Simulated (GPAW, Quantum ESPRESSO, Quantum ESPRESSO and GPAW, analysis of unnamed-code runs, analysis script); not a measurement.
**B_Al in AlP (F-43m): one cell, two programs (Quantum ESPRESSO and GPAW)**

Aim: the levels of B_Al in AlP (F-43m) from two independent programs, on the same model: a cell of 54 host atoms with 1 Al taken out and 1 B put in. One script applies the same correction to both.

Program: Quantum ESPRESSO and GPAW. Level of theory: two programs on one cell. Results are calculated unless marked as measured.

**1. Starting point**

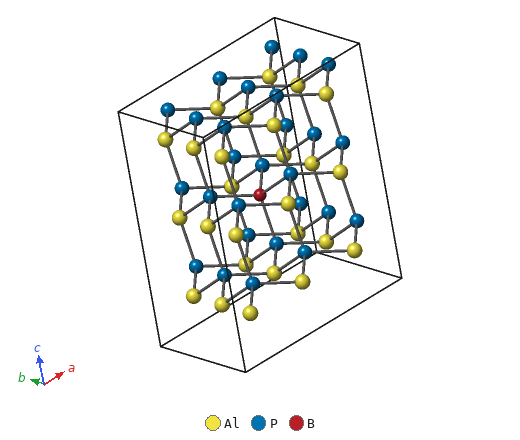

Start, viewed slightly off an axis; aluminium yellow, phosphorus blue, boron red.

The cell holds 54 atoms: 26 Al, 27 P and 1 B. Cell: a = 11.598 Å, b = 11.598 Å, c = 11.598 Å, α = 60.0°, β = 60.0°, γ = 60.0°. It derives from AlP (space group F-43m). Nearest the centre at fractional (0.333, 0.667, 0.667): B35 at 0.00 Å, P30 at 2.37 Å, P34 at 2.37 Å, P18 at 2.37 Å, P36 at 2.37 Å, Al47 at 3.87 Å, Al51 at 3.87 Å, Al53 at 3.87 Å.

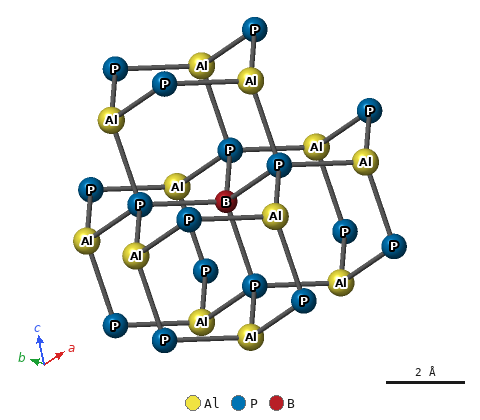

The atoms within 5 Å of the centre.

As a file:

```
CELL_PARAMETERS angstrom
0.00000 8.20136 8.20136
8.20136 0.00000 8.20136
8.20136 8.20136 0.00000
ATOMIC_POSITIONS crystal
Al 0.00000 0.00000 0.00000
P 0.08333 0.08333 0.08333
Al 0.00000 0.00000 0.33333
P 0.08333 0.08333 0.41667
Al 0.00000 0.00000 0.66667
P 0.08333 0.08333 0.75000
Al 0.00000 0.33333 0.00000
P 0.08333 0.41667 0.08333
Al 0.00000 0.33333 0.33333
P 0.08333 0.41667 0.41667
Al 0.00000 0.33333 0.66667
P 0.08333 0.41667 0.75000
Al 0.00000 0.66667 0.00000
P 0.08333 0.75000 0.08333
Al 0.00000 0.66667 0.33333
P 0.08333 0.75000 0.41667
Al 0.00000 0.66667 0.66667
P 0.08333 0.75000 0.75000
Al 0.33333 0.00000 0.00000
P 0.41667 0.08333 0.08333
Al 0.33333 0.00000 0.33333
P 0.41667 0.08333 0.41667
Al 0.33333 0.00000 0.66667
P 0.41667 0.08333 0.75000
Al 0.33333 0.33333 0.00000
P 0.41667 0.41667 0.08333
Al 0.33333 0.33333 0.33333
P 0.41667 0.41667 0.41667
Al 0.33333 0.33333 0.66667
P 0.41667 0.41667 0.75000
Al 0.33333 0.66667 0.00000
P 0.41667 0.75000 0.08333
Al 0.33333 0.66667 0.33333
P 0.41667 0.75000 0.41667
B 0.33333 0.66667 0.66667
P 0.41667 0.75000 0.75000
Al 0.66667 0.00000 0.00000
P 0.75000 0.08333 0.08333
Al 0.66667 0.00000 0.33333
P 0.75000 0.08333 0.41667
Al 0.66667 0.00000 0.66667
P 0.75000 0.08333 0.75000
Al 0.66667 0.33333 0.00000
P 0.75000 0.41667 0.08333
Al 0.66667 0.33333 0.33333
P 0.75000 0.41667 0.41667
Al 0.66667 0.33333 0.66667
P 0.75000 0.41667 0.75000
Al 0.66667 0.66667 0.00000
P 0.75000 0.75000 0.08333
Al 0.66667 0.66667 0.33333
P 0.75000 0.75000 0.41667
Al 0.66667 0.66667 0.66667
P 0.75000 0.75000 0.75000
```

The host's dielectric constants go in as inputs: 8.58 for the electrons alone, 10.80 with the ions, from a response run on this crystal (DFPT, PBEsol, ph.x of Quantum ESPRESSO) at that run's own cell.

The cell's shortest repeat is 11.6 Å.

**2. Quantum ESPRESSO: the charge states**

Each charge needs its own total energy at its own relaxed structure. The first state starts from small random displacements of the atoms near the defect, and the others from the structure of a charge already relaxed. A uniform background keeps charged cells neutral.

Method: Quantum ESPRESSO plane-wave DFT, PBEsol, GBRV 1.5 PBEsol potentials. One state in full; the table below says how the others differ.

The input, pw.in:

```
&CONTROL
  calculation = 'relax'
  prefix = 'pwscf'
  outdir = './tmp'
  pseudo_dir = './pseudo'
  tprnfor = .true.
  disk_io = 'low'
  nstep = 70
  forc_conv_thr = 0.00097
  etot_conv_thr = 0.0001
/
&SYSTEM
  ibrav = 0
  nat = 54
  ntyp = 3
  ecutwfc = 40
  ecutrho = 324
  nbnd = 113
  occupations = 'fixed'
  nspin = 2
  starting_magnetization(1) = 0.1667
  starting_magnetization(2) = 0.1
  starting_magnetization(3) = 0.1667
  tot_magnetization = 1
  tot_charge = -1
  nosym = .true.
/
&ELECTRONS
  conv_thr = 5d-08
  electron_maxstep = 100
  mixing_beta = 0.3
/
&IONS
  ion_dynamics = 'bfgs'
/
ATOMIC_SPECIES
Al    26.9815 al_pbesol_v1.uspp.F.UPF
P     30.9738 p_pbesol_v1.5.uspp.F.UPF
B     10.8100 b_pbesol_v1.4.uspp.F.UPF
CELL_PARAMETERS angstrom
   0.0000000000    8.2013631476    8.2013631476
   8.2013631476    0.0000000000    8.2013631476
   8.2013631476    8.2013631476    0.0000000000
ATOMIC_POSITIONS crystal
Al    -0.0001363618    0.0000298800    0.0000239061
P      0.0835567153    0.0832839019    0.0833465857
[... 2 atom lines left out ...]
Al     0.0053876791   -0.0053305006    0.6666484414
[... 12 atom lines left out ...]
P      0.1129356410    0.7403223826    0.7409319829
[... 4 atom lines left out ...]
Al     0.3330646045   -0.0051968523    0.6662147007
[... 1 atom line left out ...]
Al     0.3330137391    0.3390297492   -0.0054528308
[... 4 atom lines left out ...]
P      0.4066432723    0.4468395108    0.7402408386
Al     0.3332874834    0.6666768829   -0.0060280189
[... 2 atom lines left out ...]
P      0.4065103998    0.7405228210    0.4465516269
B      0.3325018783    0.6665126181    0.6662311707
P      0.4063269767    0.7399776093    0.7390977402
[... 10 atom lines left out ...]
Al     0.6609152266    0.3390817208    0.6665027540
[... 3 atom lines left out ...]
Al     0.6608562205    0.6665132082    0.3391730801
[... 1 atom line left out ...]
Al     0.6611601411    0.6665615648    0.6662938070
P      0.7509154214    0.7493418698    0.7493539205
K_POINTS crystal
1
0.25 0.25 0.25 1.0
```

The input, pp_potential.in:

```
&INPUTPP
  prefix = 'pwscf'
  outdir = './tmp'
  filplot = 'potential.dat'
  plot_num = 11
/
&PLOT
  nfile = 1
  filepp(1) = 'potential.dat'
  iflag = 3
  output_format = 6
  fileout = 'potential.cube'
/
```

Started as:

```
$ OMP_NUM_THREADS=1 mpirun -n 4 pw.x -in pw.in > pw.out
$ OMP_NUM_THREADS=1 mpirun -n 4 pp.x -in pp_potential.in > pp_potential.out
```

Log:

```text
[shortened: banners, details of potentials and solvers, and blank lines are left out]
     Message from routine setup:
     the system is metallic, specify occupations
     bravais-lattice index     =            0
     lattice parameter (alat)  =      21.9179  a.u.
     unit-cell volume          =    7445.3432 (a.u.)^3
     number of atoms/cell      =           54
     number of atomic types    =            3
     number of electrons       =       217.00 (up: 109.00, down: 108.00)
     number of Kohn-Sham states=          113
     kinetic-energy cutoff     =      40.0000  Ry
     charge density cutoff     =     324.0000  Ry
     scf convergence threshold =      5.0E-08
     mixing beta               =       0.3000
     number of iterations used =            8  plain     mixing
     energy convergence thresh.=      1.0E-04
     force convergence thresh. =      9.7E-04
     Exchange-correlation= SLA  PW   PSX  PSC
                           (   1   4  10   8   0   0   0)
[...]
k = 0.1768 0.1768 0.1768 ( 31782 PWs)   bands (ev):
    -6.6449  -6.1287  -5.7867  -5.5785  -5.5784  -5.4719  -5.3750  -5.3749
[...]
highest occupied, lowest unoccupied level (ev):     6.6792    6.8427
!    total energy              =    -598.83839468 Ry
     estimated scf accuracy    <          1.6E-10 Ry
[...]
total magnetization       =     1.00 Bohr mag/cell
     absolute magnetization    =     1.11 Bohr mag/cell
     convergence has been achieved in   9 iterations
     Forces acting on atoms (cartesian axes, Ry/au):
     atom    1 type  1   force =     0.00034434    0.00006561    0.00007602
[...]
Total force =     0.002643     Total SCF correction =     0.000026
[...]
bfgs converged in   8 scf cycles and   7 bfgs steps
[...]
End of BFGS Geometry Optimization
     Final energy             =    -598.8383946842 Ry
[...]
ATOMIC_POSITIONS (crystal)
Al              -0.0001326643       -0.0002061663       -0.0002170887
[...]
JOB DONE.
```

Run time: 25 min. Hardware: 4 MPI ranks of Arm Neoverse V1, shared host; peak memory 4 GiB; 1.6 h of CPU time.

The runs, on 4 MPI ranks of Arm Neoverse V1, shared host:

```csv
charge,moment held (μB),k-points,occupations,outcome,force calls,largest force component (eV/Å),time
0,no spin,"one point at (¼, ¼, ¼)",fixed,converged,12,0.023,17 min
0,no spin,2×2×2 shifted by half a step,fixed,converged,1,0.078,5.5 min
−1,1,"one point at (¼, ¼, ¼)",fixed,converged,8,0.012,25 min
−1,1,2×2×2 shifted by half a step,fixed,converged,1,0.18,13 min
+1,1,"one point at (¼, ¼, ¼)",fixed,not converged,-,-,22 min
+1,1,"one point at (¼, ¼, ¼)",0.01 eV wide,converged,4,0.013,10 min
```

**3. GPAW: the charge states**

Each charge needs its own total energy at its own relaxed structure. GPAW starts from the structures that Quantum ESPRESSO relaxed in the same cell. A uniform background keeps charged cells neutral.

Method: GPAW plane-wave PAW DFT, PBEsol. One state in full; the table below says how the others differ.

The input, run.py:

```python
import numpy as np
from ase.io import read, write
from ase.parallel import parprint, world
from gpaw import GPAW, PW
from gpaw import setup_paths
from ase.optimize import BFGS

setup_paths.insert(0, '.')
atoms = read('POSCAR')
magmoms = np.zeros(len(atoms))
magmoms[[34, 33, 29, 17, 35]] = 1 / 5
atoms.set_initial_magnetic_moments(magmoms)
calc = GPAW(mode=PW(550),
            xc='PBEsol',
            kpts=[[0.25, 0.25, 0.25]],
            charge=-1,
            occupations={'name': 'fermi-dirac', 'width': 0.001, 'fixmagmom': True},
            nbands=117,
            convergence={'density': 1e-05, 'forces': 0.001},
            maxiter=150,
            symmetry='off',
            txt='gpaw.txt')
atoms.calc = calc
opt = BFGS(atoms, trajectory='relax.traj', logfile='-')
done = opt.run(fmax=0.025, steps=80)
parprint('Converged:', done)
energy = atoms.get_potential_energy()
forces = atoms.get_forces()
parprint(f'Energy: {energy:.6f} eV, largest force {np.linalg.norm(forces, axis=1).max():.4f} eV/A')
calc.write('gs.gpw')
write('final.xyz', atoms)
parprint('Moments:', atoms.get_magnetic_moments().round(3))
for s in range(calc.get_number_of_spins()):
    parprint('Levels (eV), spin', s, calc.get_eigenvalues(kpt=0, spin=s)[-16:].round(3))
field = calc.get_electrostatic_potential()
if world.rank == 0:
    np.save('potential.npy', field)
field = calc.get_pseudo_density()
if world.rank == 0:
    np.save('density.npy', field)
field = calc.get_pseudo_density(spin=0) - calc.get_pseudo_density(spin=1)
if world.rank == 0:
    np.save('spin.npy', field)
```

The input, POSCAR:

```
Al P  Al P  Al P  Al P  Al P  Al P  Al P  Al P  Al P  Al P  Al P  Al P  Al P  Al P  Al P  Al P  Al P  B  P  Al P  Al P  Al P  Al P  Al P  Al P  Al P  Al P  Al P 
 1.0000000000000000
     0.0000000000000000    8.2013631478790092    8.2013631478790092
     8.2013631478790092    0.0000000000000000    8.2013631478790092
     8.2013631478790092    8.2013631478790092    0.0000000000000000
 Al  P   Al  P   Al  P   Al  P   Al  P   Al  P   Al  P   Al  P   Al  P   Al  P   Al  P   Al  P   Al  P   Al  P   Al  P   Al  P   Al  P   B   P   Al  P   Al  P   Al  P   Al  P   Al  P   Al  P   Al  P   Al  P   Al  P  
   1   1   1   1   1   1   1   1   1   1   1   1   1   1   1   1   1   1   1   1   1   1   1   1   1   1   1   1   1   1   1   1   1   1   1   1   1   1   1   1   1   1   1   1   1   1   1   1   1   1   1   1   1   1
Direct
 -0.0001326642688659 -0.0002061663263032 -0.0002170887195122
  0.0842475885638637  0.0829693988937993  0.0830220786684641
[... 2 atom lines left out ...]
  0.0060504644687063 -0.0086860717475441  0.6685885340016933
[... 12 atom lines left out ...]
  0.1142339278782825  0.7404412782779479  0.7406593342751164
[... 2 atom lines left out ...]
  0.3349414591247257 -0.0085972966838961  0.3394858141181764
[... 3 atom lines left out ...]
  0.3349906435280459  0.3396240084284841 -0.0087926314751369
[... 4 atom lines left out ...]
  0.4067890278992920  0.4479952250943238  0.7403477255139409
  0.3326960567400953  0.6661424599664479 -0.0069425184767300
[... 2 atom lines left out ...]
  0.4067441230040329  0.7405347276201700  0.4477982835869438
  0.3323561812768281  0.6661444187579808  0.6659556110908849
  0.4058777228795403  0.7395059924976499  0.7390377505366257
[... 10 atom lines left out ...]
  0.6576562883112045  0.3396435227874420  0.6685031262961640
[... 3 atom lines left out ...]
  0.6576386272223661  0.6684878506810115  0.3396937896188389
[... 1 atom line left out ...]
  0.6599593606093869  0.6660909462972167  0.6658896608307768
  0.7503643957718205  0.7490871333172024  0.7490783784614653
```

Started as:

```
$ gpaw-setup -f PBEsol Al B P
$ OMP_NUM_THREADS=1 mpirun -n 4 gpaw python run.py > stdout
```

Log:

```text
[shortened: banners, details of potentials and solvers, and blank lines are left out]
Input parameters:
  mode=PW(ecut=550.0),
  charge=-1,
  convergence={'density': 1e-05, 'forces': 0.001},
  kpts=KPoints(kpts=array([[0.25, 0.25, 0.25]])),
  maxiter=150,
  nbands=117,
  occupations=Occupations(name='fermi-dirac', width=0.001, fixmagmom=True),
  symmetry=Symmetry(point_group=False, time_reversal=False),
  xc=XC(name='PBEsol')
Atoms  # Å, Bohr magnetons
|    | symbol |         x |         y |         z |    initial magnetic moments |
|  0 |     Al | -0.003471 | -0.002868 | -0.002779 | ( 0.0000,  0.0000,  0.0000) |
[...]
Unit cell  # Å
| periodic |        x |        y |        z |   lengths |    angles |
|      yes | 0.000000 | 8.201363 | 8.201363 | 11.598479 | 60.000000 |
|      yes | 8.201363 | 0.000000 | 8.201363 | 11.598479 | 60.000000 |
|      yes | 8.201363 | 8.201363 | 0.000000 | 11.598479 | 60.000000 |
[...]
|iter:  15| | -286.260736c| -7.66c| -4.73 |      |  +1.0000|
|iter:  16| | -286.260736c| -8.29c| -5.14c|      |  +1.0000|
|iter:  17| | -286.260736c| -8.60c| -5.42c|-3.67c|  +1.0000|
Converged in 17 steps
[...]
Energy contributions relative to reference atoms: (reference = -422755.255302)
Energy contributions:
  Kinetic:         377.548443
  Coulomb:        -318.221164
  Zero:             -0.521288
  External:          0.000000
  Xc:             -345.066727
  Entropy:          -0.000000
[...]
Free energy:    -286.260736
  Extrapolated:   -286.260736
[...]
Total magnetic moment: (0.000000, 0.000000, 1.000000)
Local magnetic moments
|        x |        y |         z |
| 0.000000 | 0.000000 |  0.000519 |  # Al   0
[...]
Fermi levels: 6.019, 5.591
[...]
| band index |      eig [eV] | occ [0-1] |      eig [eV] | occ [0-1] |
|          0 |        -7.412 |     1.000 |        -7.378 |     1.000 |
[...]
Gap: 0.163 eV
[...]
Forces  # eV/Ang
|        x |        y |        z |
|  0.00844 |  0.00130 |  0.00155 |  # Al   0
[key lines of the parts left out:]
dipole moment: (103.743384, 56.017570, 56.153714)  # |e|*Ang
```

The runs, on 4 MPI ranks of Arm Neoverse V1, shared host:

```csv
charge,moment held (μB),k-points,occupations,outcome,force calls,largest force component (eV/Å)
0,no spin,"one point at (¼, ¼, ¼)",0.001 eV wide,converged,3,0.012
0,no spin,2×2×2 shifted by half a step,0.001 eV wide,converged,1,0.085
−1,1,"one point at (¼, ¼, ¼)",0.001 eV wide,converged,1,0.018
−1,1,2×2×2 shifted by half a step,0.001 eV wide,converged,1,0.20
+1,1,"one point at (¼, ¼, ¼)",0.01 eV wide,converged,3,0.0085
+1,1,2×2×2 shifted by half a step,0.01 eV wide,converged,1,0.083
```

**4. Corrections**

A charged cell interacts with its periodic copies and the background. The energy of a point charge, screened by the host's static dielectric constant, removes the leading part. The potential at far atoms (Gaussian weight of 0.7 Å), less the host's and less the model's, gives a shift, which enters times the charge. Each program has its own host run, band edges and elemental references.

Quantum ESPRESSO, by state, in eV:

```csv
charge,moment (μB),"energy over the host, electrons at the valence top",point-charge term,shift at far sites,its spread,correction
0,0,5.966,0.000,-0.017,0.017,0.000
−1,1,7.653,0.186,0.055,0.016,0.131
```

GPAW, by state, in eV:

```csv
charge,moment (μB),"energy over the host, electrons at the valence top",point-charge term,shift at far sites,its spread,correction
0,0,-1.240,0.000,-0.009,0.018,0.000
−1,1,0.450,0.186,0.062,0.017,0.124
+1,1,-1.103,0.186,-0.087,0.024,0.099
```

**5. Side by side**

Gap and levels in eV, each from its own valence top; in brackets without the correction:

```csv
program,gap,(0/−1)
Quantum ESPRESSO,1.450,1.818 (1.687)
GPAW,1.446,1.814 (1.690)
```

Formation energies in eV, Fermi level at the valence top, the exchanged atoms taken from or given to their elements:

```csv
charge,Quantum ESPRESSO,GPAW,difference
0,1.782,1.752,-0.030
−1,3.600,3.566,-0.034
```

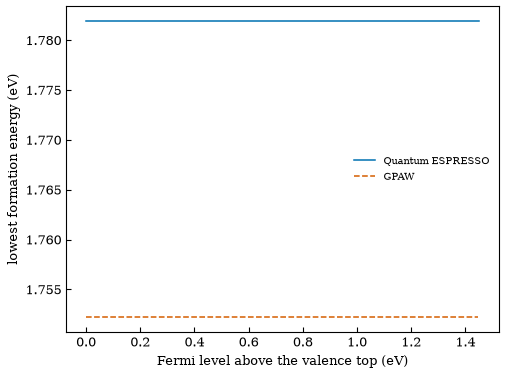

Lowest formation energy against the Fermi level, by program.

**6. What came out**

- difference in the gap: 0.004 eV
- largest difference in a level: 0.004 eV
- largest difference in a formation energy: 0.034 eV

The corrected levels differ by at most 0.004 eV, the gaps by 0.004 eV and the formation energies by 0.034 eV. Quantum ESPRESSO gives no stable level inside the gap between charges −1 and 0 (the lowest state changes at (0/−1) 1.82 eV), in a gap of 1.45 eV. GPAW gives no stable level inside the gap between charges −1 and +1 (the lowest state changes at (+1/0) -0.24 and (0/−1) 1.81 eV), in a gap of 1.45 eV. From the first structures the second relaxations gained under 0.001 eV. The remarks that follow take the numbers of Quantum ESPRESSO. Of the steps between neighbouring charges, (0/−1) (1.82 eV) lies outside the gap. Where such a step puts a carrier into a host band, it costs more at these k-points than at the band edge (no band-filling term is applied), and its value means little; where the carrier stays bound, the too small gap or a large relaxation puts the step outside. At charge −1 the highest filled level, taken at these k-points, reaches the height of the host's conduction bottom or passes it, so a bound state there is at best a resonance with the band. At the relaxations' single k-point the defect-free supercell missed the unit cell's energy by 0.09 eV an atom, so the energies were taken again on a 2×2×2 mesh, where forces reach 0.18 eV/Å: the structures are not quite minima there. The foreign element is taken from its own standard phase; compounds that it forms with the host's elements would lower its chemical potential, for oxides and fluorides by several eV, and raise these energies as much. Core time for the states listed: 6.1 h with Quantum ESPRESSO, the first from displaced ideal sites and the others chained to it, on shared hosts. Agreement tests the programs, not the model: both share the functional, the cell, the sampling and the correction. Keep in mind: PBEsol makes the gap too small and tends to spread out bound carriers; force components of up to 0.20 eV/Å remain in a run at the final settings.

[Logs are printed without paths, hosts, clocks, repeated set-up lines and the standing remarks that a program may print on its own settings, such as how far it seeks lower states.]

[Hosts, paths, dates, database ids (printed as entryN), source tags and the programs' standing remarks are cut or masked in the printed files.]

[Where a table of states has a column of steps, it counts the stored structures, which are thinned; the runs took as many ionic steps or more.]

[For some hosts the program warned that the k-mesh of the response run may be too coarse for force constants and the static dielectric constant; such warnings are not shown here.]

[This study's Quantum ESPRESSO runs used version 7.5.]
